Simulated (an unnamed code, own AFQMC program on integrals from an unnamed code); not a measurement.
# SiNH (triplet): AFQMC on the coupled-cluster ladder at distance Si1–N2 = 2.692 Å, cc-pVDZ

How near does AFQMC come to the top of the ladder for SiNH (triplet)?

Method: cc-pVDZ, frozen cores; program: unnamed code, Gaussian basis, and an in-house AFQMC program on its integrals; all values are calculated.

To be run: PBE (unrestricted); r2SCAN (unrestricted); PBE0 (unrestricted); B3LYP (unrestricted); wB97M-V (unrestricted); B2PLYP (unrestricted); CCSD(T) on ROHF; CCSDT(Q) on ROHF; Phaseless AFQMC, CISD trial on ROHF; Phaseless AFQMC, single-determinant trial on ROHF; CCSD(T) on UHF; CCSDT(Q) on UHF; Phaseless AFQMC, CISD trial on UHF; Phaseless AFQMC, single-determinant trial on UHF.

4 further runs of the same task are left out: 4 that didn't finish.

## (1) What is computed

The geometry derives from a PBE0/def2-TZVP stationary point (not a proven minimum). One bond is set to the value named and the two fragments are kept rigid.

3 atoms, charge 0, spin multiplicity 3.

Atoms are counted from 1 here; the program's logs count them from 0.

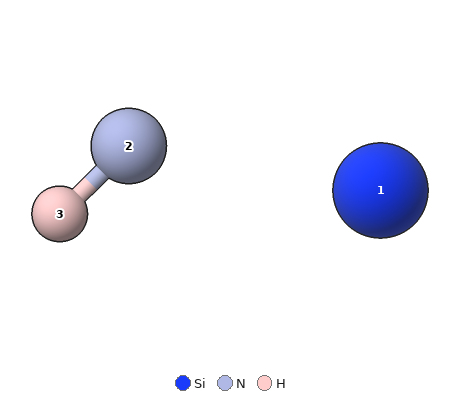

The structure; silicon blue, nitrogen light blue, hydrogen pink; atoms are numbered from 1 in the order of the file.

## (2) PBE (unrestricted)

Input file in.yaml:

```yaml
crystal:
  periodic: [false, false, false]
  atoms:
    - {symbol: Si, position_ang: [0.000000, -0.104154, 2.008188]}
    - {symbol: N, position_ang: [0.000000, -0.336361, -0.673779]}
    - {symbol: H, position_ang: [0.000000, 0.440515, -1.334409]}
basis:
  gaussian: {orbitals: cc-pVDZ}
magnetization: {spin_polarized: true, initial_magnetization: 2}
hamiltonian: {xc: {name: PBE}}
output: {orbitals: {seedname: orbitals}}
```

On the command line:

```
> dft run in.yaml --threads 1 --pin off --events-out ev --progress --plain --max-ram 1382MiB
```

Output:

```text
Functional definition: PBE
  name "PBE"
  cite "Perdew, Burke & Ernzerhof, Phys. Rev. Lett. 77, 3865 (1996) doi:10.1103/PhysRevLett.77.3865"
  parent pbe
  parameter kappa = 0.804
  parameter beta = 0.06672455060314922
  exchange = pbe_x(kappa = kappa, mu = beta*pi^2/3)
  correlation = pbe_c(beta = beta)
365 factors; integrals over basis functions are off by at most 1.2e-3 eV
mean field evaluation 1: about -9363.8472 eV, gradient 3.5e1 eV
mean field evaluation 2: about -9263.3477 eV, gradient 8.6e1 eV
mean field evaluation 4: about -9339.3811 eV, gradient 5.9e1 eV
mean field evaluation 8: about -9368.7056 eV, gradient 1.5e1 eV
mean field evaluation 16: about -9371.6528 eV, gradient 2.2e-5 eV
mean field evaluation 32: about -9371.7203 eV, gradient 3.1e-2 eV
mean field evaluation 64: about -9371.6523 eV, gradient 1.4e-1 eV
mean field evaluation 96: about -9371.7120 eV, gradient 1.5e-1 eV
mean field evaluation 128: about -9371.5876 eV, gradient 1.0e0 eV
mean field -9371.72034332 eV, -344.4043702367 hartree, gradient 3.6e-6 eV, S^2 2.238185; 14 other end points of the search recorded, 0 dependent functions left out
reference -9371.72036972 eV, -344.4043712068 hartree; 12, 10 occupied and 25, 27 virtual orbitals, 365 factors
Total energy: -9371.72036972 eV, -344.4043712068 hartree
```

Wall time 5 s (1 thread of Arm Neoverse V2, shared host).

From the report: ⟨S²⟩ of the determinant 2.238 (pure triplet: 2.00).

## (3) r2SCAN (unrestricted)

Changes to in.yaml since step 2:

```diff
@@ -9,3 +9,2 @@
 magnetization: {spin_polarized: true, initial_magnetization: 2}
-hamiltonian: {xc: {name: PBE}}
-output: {orbitals: {seedname: orbitals}}
+hamiltonian: {xc: {name: r2SCAN}}
```

Launched as before.

Output, cut to the lines that bear on the results:

```text
Functional definition: r2SCAN
  name "r2SCAN"
  cite "Furness, Kaplan, Ning, Perdew & Sun, J. Phys. Chem. Lett. 11, 8208 (2020) doi:10.1021/acs.jpclett.0c02405"
  cite "Furness, Kaplan, Ning, Perdew & Sun, J. Phys. Chem. Lett. 11, 9248 (2020) doi:10.1021/acs.jpclett.0c03077"
  parent r2scan
[...]
365 factors; integrals over basis functions are off by at most 1.2e-3 eV
[...]
mean field -9375.91963907 eV, -344.5586915092 hartree, gradient 4.1e-6 eV, S^2 2.446679; 16 other end points of the search recorded, 0 dependent functions left out
reference -9375.91964774 eV, -344.5586918278 hartree; 12, 10 occupied and 25, 27 virtual orbitals, 365 factors
Total energy: -9375.91964774 eV, -344.5586918278 hartree
```

It took 18 s on 1 thread of Arm Neoverse V2, shared host.

From the report: ⟨S²⟩ of the determinant 2.447 (pure triplet: 2.00).

## (4) PBE0 (unrestricted)

Changes to in.yaml since step 3:

```diff
@@ -9,2 +9,3 @@
 magnetization: {spin_polarized: true, initial_magnetization: 2}
-hamiltonian: {xc: {name: r2SCAN}}
+hamiltonian: {xc: {name: PBE0}}
+output: {orbitals: {seedname: orbitals}}
```

Launched as before.

Output, cut to the lines that bear on the results:

```text
Functional definition: PBE0
  name "PBE0"
  cite "Adamo & Barone, J. Chem. Phys. 110, 6158 (1999) doi:10.1063/1.478522"
  cite "Perdew, Burke & Ernzerhof, Phys. Rev. Lett. 77, 3865 (1996) doi:10.1103/PhysRevLett.77.3865"
  parent pbe
[...]
365 factors; integrals over basis functions are off by at most 1.2e-3 eV
[...]
mean field -9372.36345926 eV, -344.4280043118 hartree, gradient 7.4e-6 eV, S^2 2.510568; 15 other end points of the search recorded, 0 dependent functions left out
reference -9372.36347863 eV, -344.4280050234 hartree; 12, 10 occupied and 25, 27 virtual orbitals, 365 factors
Total energy: -9372.36347863 eV, -344.4280050234 hartree
```

It took 7.5 s on 1 thread of Arm Neoverse V2, shared host.

From the report: ⟨S²⟩ of the determinant 2.511 (pure triplet: 2.00). The determinant is far from a pure spin state, so its energy mixes those of several spin states (harmless only where they are near-degenerate, as at dissociation).

## (5) B3LYP (unrestricted)

Changes to in.yaml since step 4:

```diff
@@ -9,3 +9,2 @@
 magnetization: {spin_polarized: true, initial_magnetization: 2}
-hamiltonian: {xc: {name: PBE0}}
-output: {orbitals: {seedname: orbitals}}
+hamiltonian: {xc: {name: B3LYP}}
```

Launched as before.

Output, cut to the lines that bear on the results:

```text
Functional definition: B3LYP
  name "B3LYP"
  cite "Stephens, Devlin, Chabalowski & Frisch, J. Phys. Chem. 98, 11623 (1994) doi:10.1021/j100096a001"
  cite "Becke, Phys. Rev. A 38, 3098 (1988) doi:10.1103/PhysRevA.38.3098"
  cite "Lee, Yang & Parr, Phys. Rev. B 37, 785 (1988) doi:10.1103/PhysRevB.37.785"
  cite "Vosko, Wilk & Nusair, Can. J. Phys. 58, 1200 (1980) doi:10.1139/p80-159"
[...]
365 factors; integrals over basis functions are off by at most 1.2e-3 eV
[...]
mean field -9378.06431326 eV, -344.6375068319 hartree, gradient 2.2e-6 eV, S^2 2.416767; 13 other end points of the search recorded, 0 dependent functions left out
reference -9378.06449117 eV, -344.6375133700 hartree; 12, 10 occupied and 25, 27 virtual orbitals, 365 factors
Total energy: -9378.06449117 eV, -344.6375133700 hartree
```

Wall time 7 s (1 thread of Arm Neoverse V2, shared host).

From the report: ⟨S²⟩ of the determinant 2.417 (pure triplet: 2.00).

## (6) wB97M-V (unrestricted)

Changes to in.yaml since step 5:

```diff
@@ -9,2 +9,3 @@
 magnetization: {spin_polarized: true, initial_magnetization: 2}
-hamiltonian: {xc: {name: B3LYP}}
+hamiltonian: {xc: {name: wB97M-V}}
+output: {orbitals: {seedname: orbitals}}
```

The command is unchanged.

Output, cut to the lines that bear on the results:

```text
Functional definition: wB97M-V
  name "wB97M-V"
  cite "Mardirossian & Head-Gordon, J. Chem. Phys. 144, 214110 (2016) doi:10.1063/1.4952647"
  cite "Becke, J. Chem. Phys. 107, 8554 (1997) doi:10.1063/1.475007"
  cite "Vydrov & Van Voorhis, J. Chem. Phys. 133, 244103 (2010) doi:10.1063/1.3521275"
  # Of w^i u^j: cxij and so on, Table III.
[...]
  gx(w, u) = 1 - cx + cx01*u + cx10*w
  gss(w, u) = css00 + css04*u^4 + css10*w + css20*w^2 + css43*w^4*u^3
  gos(w, u) = cos00 + cos10*w + (cos20 + cos21*u)*w^2 + (cos60 + cos61*u)*w^6
[...]
      + integral(e_c_pw_mod_opposite_spin*gos(b97_w_opposite, b97_u_opposite)) + vv10(b, c)
365 factors; integrals over basis functions are off by at most 1.2e-3 eV
113 factors; integrals over basis functions are off by at most 1.0e-5 eV
[...]
mean field -9376.12290767 eV, -344.5661614926 hartree, gradient 2.3e-6 eV, S^2 2.435052; 9 other end points of the search recorded, 0 dependent functions left out
reference -9376.12293591 eV, -344.5661625303 hartree; 12, 10 occupied and 25, 27 virtual orbitals, 365 factors
Total energy: -9376.12293591 eV, -344.5661625303 hartree
```

It took 24 s on 1 thread of Arm Neoverse V2, shared host.

From the report: ⟨S²⟩ of the determinant 2.435 (pure triplet: 2.00).

## (7) B2PLYP (unrestricted)

Changes to in.yaml since step 6:

```diff
@@ -9,3 +9,3 @@
 magnetization: {spin_polarized: true, initial_magnetization: 2}
-hamiltonian: {xc: {name: wB97M-V}}
-output: {orbitals: {seedname: orbitals}}
+hamiltonian: {xc: {name: B2PLYP}}
+correlation: {electrons: outside_noble_gas}
```

Launched as before.

Output, cut to the lines that bear on the results:

```text
Functional definition: B2PLYP
  name "B2PLYP"
  cite "Grimme, J. Chem. Phys. 124, 034108 (2006) doi:10.1063/1.2148954"
  cite "Becke, Phys. Rev. A 38, 3098 (1988) doi:10.1103/PhysRevA.38.3098"
  cite "Lee, Yang & Parr, Phys. Rev. B 37, 785 (1988) doi:10.1103/PhysRevB.37.785"
[...]
365 factors; integrals over basis functions are off by at most 1.2e-3 eV
[...]
mean field -9371.02129799 eV, -344.3786807947 hartree, gradient 9.6e-7 eV, S^2 2.759176; 19 other end points of the search recorded, 0 dependent functions left out
6 core orbitals not correlated: weight in the atoms' cores, before any rotation towards them, 1.000 or more for the frozen orbitals, at most 0.000 for the correlated occupied ones
reference -9371.02140645 eV, -344.3786847806 hartree; 6, 4 occupied and 25, 27 virtual orbitals, 365 factors
second order -5.51173216 eV of doubles, -0.00000000 eV of singles
Total energy: -9372.50957413 eV, -344.4333739342 hartree
```

It took 11 s on 1 thread of Arm Neoverse V2, shared host.

From the report: ⟨S²⟩ of the determinant 2.759 (pure triplet: 2.00). The determinant is far from a pure spin state, so its energy mixes those of several spin states (harmless only where they are near-degenerate, as at dissociation).

## (8) CCSD(T) on ROHF

Changes to in.yaml since step 7:

```diff
@@ -8,4 +8,3 @@
   gaussian: {orbitals: cc-pVDZ}
-magnetization: {spin_polarized: true, initial_magnetization: 2}
-hamiltonian: {xc: {name: B2PLYP}}
-correlation: {electrons: outside_noble_gas}
+magnetization: {spin_polarized: false, initial_magnetization: 2}
+correlation: {method: ccsd_t, electrons: outside_noble_gas, hamiltonian_folder: ham}
```

Same command.

Output, cut to the lines that bear on the results:

```text
Functional definition: HF
  name "HF"
  cite "Fock, Z. Phys. 61, 126 (1930) doi:10.1007/BF01340294"
  parent pbe
[...]
365 factors; integrals over basis functions are off by at most 1.2e-3 eV
[...]
mean field -9354.02515170 eV, -343.7540839390 hartree, gradient 1.2e-6 eV, S^2 2.000000; 23 other end points of the search recorded, 0 dependent functions left out
[...]
determinant -9354.02515170 eV, -343.7540839390 hartree, with singles and doubles -9359.81640428 eV, -343.9669085458 hartree
determinant -9353.99375866 eV, -343.7529302662 hartree, with singles and doubles -9359.94866173 eV, -343.9717689177 hartree
determinant -9353.91969541 eV, -343.7502084917 hartree, with singles and doubles -9360.77942148 eV, -344.0022987752 hartree
determinant -9353.89693024 eV, -343.7493718873 hartree, with singles and doubles -9360.73545545 eV, -344.0006830535 hartree
[...]
determinant -9351.91722364 eV, -343.6766190118 hartree, with singles and doubles -9357.93237094 eV, -343.8976715978 hartree
determinant -9353.91969541 eV, -343.7502084917 hartree, with singles and doubles -9360.82082284 eV, -344.0038202473 hartree
determinant -9353.89693024 eV, -343.7493718873 hartree, with singles and doubles -9360.75722408 eV, -344.0014830357 hartree
unrestricted determinant -9355.58152393 eV, -343.8112795635 hartree, S^2 2.9961
6 core orbitals not correlated: weight in the atoms' cores, before any rotation towards them, 1.000 or more for the frozen orbitals, at most 0.000 for the correlated occupied ones
reference -9353.91969541 eV, -343.7502084917 hartree; 6, 4 occupied and 25, 27 virtual orbitals, 365 factors
second order -5.63935002 eV of doubles, -0.13753132 eV of singles
cycle   1  -6.90113011 eV  change   -2.7e-6 eV  update   6.6e-6
[...]
cycle   3  -6.90114221 eV  change   -7.7e-6 eV  update   4.4e-6
perturbative correction -0.38837150 eV, -0.0142723894 hartree
Total energy: -9361.20920911 eV, -344.0180931794 hartree
```

Wall time 9 s (1 thread of Arm Neoverse V2, shared host).

From the report: correlation -7.2895 eV; T1 0.063; largest double amplitude 0.22.

This run also writes the integrals to the folder ham.

## (9) CCSDT(Q) on ROHF

Changes to in.yaml since step 8:

```diff
@@ -9,2 +9,2 @@
 magnetization: {spin_polarized: false, initial_magnetization: 2}
-correlation: {method: ccsd_t, electrons: outside_noble_gas, hamiltonian_folder: ham}
+correlation: {method: ccsdt_q, electrons: outside_noble_gas}
```

Same command.

Output, cut to the lines that bear on the results:

```text
Functional definition: HF
  name "HF"
  cite "Fock, Z. Phys. 61, 126 (1930) doi:10.1007/BF01340294"
  parent pbe
[...]
668 factors; integrals over basis functions are off by at most 1.7e-7 eV
[...]
mean field -9354.02521997 eV, -343.7540864478 hartree, gradient 1.2e-6 eV, S^2 2.000000; 23 other end points of the search recorded, 0 dependent functions left out
[...]
determinant -9354.02521997 eV, -343.7540864478 hartree, with singles and doubles -9359.81649560 eV, -343.9669119018 hartree
determinant -9353.99383660 eV, -343.7529331302 hartree, with singles and doubles -9359.94874942 eV, -343.9717721402 hartree
determinant -9353.91975436 eV, -343.7502106582 hartree, with singles and doubles -9360.77948510 eV, -344.0023011132 hartree
determinant -9353.89698747 eV, -343.7493739903 hartree, with singles and doubles -9360.73551549 eV, -344.0006852598 hartree
[...]
determinant -9351.91727765 eV, -343.6766209965 hartree, with singles and doubles -9357.93242511 eV, -343.8976735885 hartree
determinant -9353.91975436 eV, -343.7502106582 hartree, with singles and doubles -9360.82088532 eV, -344.0038225431 hartree
determinant -9353.89698747 eV, -343.7493739903 hartree, with singles and doubles -9360.75728360 eV, -344.0014852231 hartree
unrestricted determinant -9355.58159372 eV, -343.8112821283 hartree, S^2 2.9961
6 core orbitals not correlated: weight in the atoms' cores, before any rotation towards them, 1.000 or more for the frozen orbitals, at most 0.000 for the correlated occupied ones
reference -9353.91975436 eV, -343.7502106582 hartree; 6, 4 occupied and 25, 27 virtual orbitals, 668 factors
second order -5.63938189 eV of doubles, -0.13753057 eV of singles
cycle   1  -6.31203008 eV  change   -5.3e-1 eV  update   1.3e-1
[...]
cycle   9  -7.43465550 eV  change    3.6e-7 eV  update   1.2e-7
perturbative correction -0.09537737 eV, -0.0035050538 hartree
Total energy: -9361.44978724 eV, -344.0269342625 hartree
```

It took 45 s on 1 thread of Arm Neoverse V2, shared host; peak memory 0.38 GiB.

From the report: correlation -7.5300 eV; T1 0.094; largest double amplitude 0.29.

## (10) Phaseless AFQMC, CISD trial on ROHF

It reads the integrals that the CCSD(T) run on this determinant wrote.

On the command line:

```
> afqmc ham --method phaseless --trial cisd --walkers 60 --populations 1 --least-time 40 --time-step 0.005 --steps-per-block 50 --equilibration-blocks 40 --max-blocks 300 --target-error 0.00076 --factor-cut 1e-05 --start spin_pure --seed 9917 --release-times 0.24,0.51,0.99,1.62,2.4 --release-step 0.03 --release-every 4 --taylor-order 6
```

Output:

```text
orbitals 31  electrons 6 4  factors 211 of 365
reference energy -343.75020849 Eh
CCSD correlation -0.25361201 Eh in 27 cycles, weight of the determinant in the CISD state 0.7661
energy of the start -344.003820 Eh
 block  time / (1/Eh)  mean weight  energy / Eh
     1     0.250  0.9999  -344.000307
     2     0.500  0.9998  -344.001650
     3     0.750  1.0000  -344.003254
     4     1.000  0.9996  -344.008163
     5     1.250  0.9991  -344.007634
     6     1.500  1.0021  -344.009610
     7     1.750  1.0009  -344.007628
     8     2.000  0.9977  -344.012405
     9     2.250  0.9990  -344.013410
    10     2.500  1.0027  -344.006500
    11     2.750  0.9991  -344.007610
    16     4.000  1.0014  -344.025214
    21     5.250  0.9985  -344.014307
    26     6.500  1.0001  -344.016906
    31     7.750  1.0014  -344.015446
    36     9.000  1.0003  -344.012821
    41    10.250  0.9995  -344.020716
    46    11.500  1.0016  -344.019258
    51    12.750  1.0011  -344.021719
    56    14.000  0.9983  -344.012785
    61    15.250  1.0017  -344.008089
    66    16.500  1.0004  -344.017688
    71    17.750  1.0001  -344.009883
    76    19.000  1.0011  -344.012747
    81    20.250  1.0000  -344.025263
    86    21.500  1.0018  -344.012611
    91    22.750  1.0015  -344.017985
    96    24.000  0.9992  -344.024285
   101    25.250  1.0008  -344.008699
   106    26.500  1.0012  -344.008428
   111    27.750  0.9997  -343.997283
   116    29.000  1.0016  -344.009828
   121    30.250  0.9990  -344.024870
   126    31.500  1.0008  -344.019370
   131    32.750  0.9976  -344.005179
   136    34.000  0.9985  -344.024929
   141    35.250  1.0000  -344.010618
   146    36.500  0.9996  -344.022055
   151    37.750  1.0009  -344.014713
   156    39.000  0.9974  -344.019379
   161    40.250  1.0009  -344.010464
   166    41.500  1.0016  -344.020702
   171    42.750  0.9975  -344.015584
   176    44.000  0.9851  -344.012853
   181    45.250  1.0009  -344.015541
   186    46.500  0.9981  -344.021250
   191    47.750  0.9998  -344.024019
   196    49.000  1.0004  -344.017728
   201    50.250  1.0021  -344.021555
   206    51.500  1.0011  -344.014030
blocks merged  error / Eh  count
     1  0.000518  170
     2  0.000620  85
     4  0.000684  42
     8  0.000661  21
    16  0.000814  10
released: time / (1/Eh)  energy / Eh  error  mean overlap
  0.24  -344.017001  0.000898  1.0071
  0.51  -344.018996  0.000977  0.9829
  0.99  -344.018634  0.001307  0.9585
  1.62  -344.017064  0.001518  0.9917
  2.40  -344.018743  0.002321  0.9645
energy -344.015873 +/- 0.000684 Eh
```

Energy -9361.1488 ± 0.0186 eV. Caveats: constraint bias not in the error.

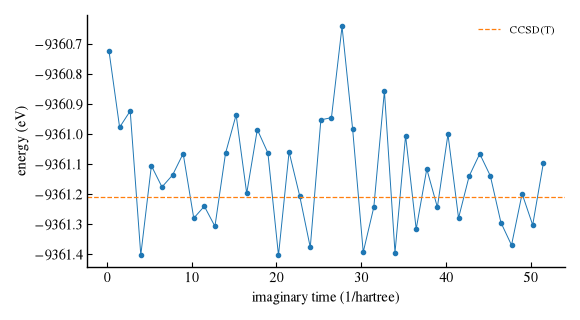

Block energies along the walk.

## (11) Phaseless AFQMC, single-determinant trial on ROHF

It reads the integrals that the CCSD(T) run on this determinant wrote.

On the command line:

```
> afqmc ham --method phaseless --trial hf --walkers 120 --populations 1 --least-time 40 --time-step 0.005 --steps-per-block 20 --equilibration-blocks 160 --max-blocks 600 --target-error 0.00228 --factor-cut 1e-05 --start spin_pure --seed 9093 --taylor-order 6
```

Output:

```text
orbitals 31  electrons 6 4  factors 211 of 365
reference energy -343.75020849 Eh
CCSD correlation -0.25361201 Eh in 27 cycles, weight of the determinant in the CISD state 0.7661
energy of the start -343.750210 Eh
 block  time / (1/Eh)  mean weight  energy / Eh
     1     0.100  1.0000  -343.800653
     2     0.200  1.0018  -343.841058
     3     0.300  1.0020  -343.874128
     4     0.400  1.0020  -343.887358
     5     0.500  1.0000  -343.898094
     6     0.600  0.9995  -343.906293
     7     0.700  1.0020  -343.905626
     8     0.800  1.0016  -343.915910
     9     0.900  1.0001  -343.939145
    10     1.000  0.9989  -343.950361
    20     2.000  0.9993  -343.999913
    39     3.900  1.0005  -344.009423
    58     5.800  0.9999  -343.958129
    77     7.700  1.0002  -344.017937
    96     9.600  1.0015  -344.000670
   115    11.500  1.0023  -343.983749
   134    13.400  0.9991  -343.988738
   153    15.300  1.0003  -344.011854
   172    17.200  1.0013  -344.009153
   191    19.100  0.9984  -344.003170
   210    21.000  1.0026  -344.042499
   229    22.900  0.9996  -343.988168
   248    24.800  0.9987  -344.031350
   267    26.700  1.0017  -344.009302
   286    28.600  1.0006  -344.032203
   305    30.500  1.0008  -343.980776
   324    32.400  1.0011  -343.976404
   343    34.300  1.0012  -343.988360
   362    36.200  1.0004  -343.999354
   381    38.100  1.0004  -343.965305
   400    40.000  1.0001  -344.003589
   419    41.900  0.9991  -344.021386
   438    43.800  0.9997  -343.997822
   457    45.700  0.9999  -343.998397
   476    47.600  0.9988  -344.000744
   495    49.500  1.0023  -344.019876
   514    51.400  0.9981  -344.001449
   533    53.300  1.0001  -343.955379
   552    55.200  0.9991  -343.980614
   571    57.100  0.9993  -343.983052
   590    59.000  1.0010  -343.969562
   609    60.900  0.9999  -343.992094
   628    62.800  1.0010  -343.983061
   647    64.700  0.9990  -343.995157
   666    66.600  0.9983  -343.989423
   685    68.500  0.9977  -343.986511
   704    70.400  0.9952  -344.018187
   723    72.300  1.0012  -344.010316
   742    74.200  0.9989  -343.996285
blocks merged  error / Eh  count
     1  0.001071  600
     2  0.001414  300
     4  0.001820  150
     8  0.002321  75
    16  0.002487  37
    32  0.002604  18
    64  0.002836  9
energy -344.004308 +/- 0.002604 Eh
```

Energy -9360.8341 ± 0.0709 eV. Caveats: constraint bias not in the error.

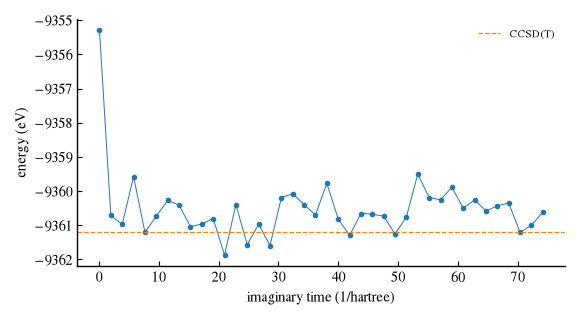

Block energies along the walk.

(Part 1 of 2 ends here.)
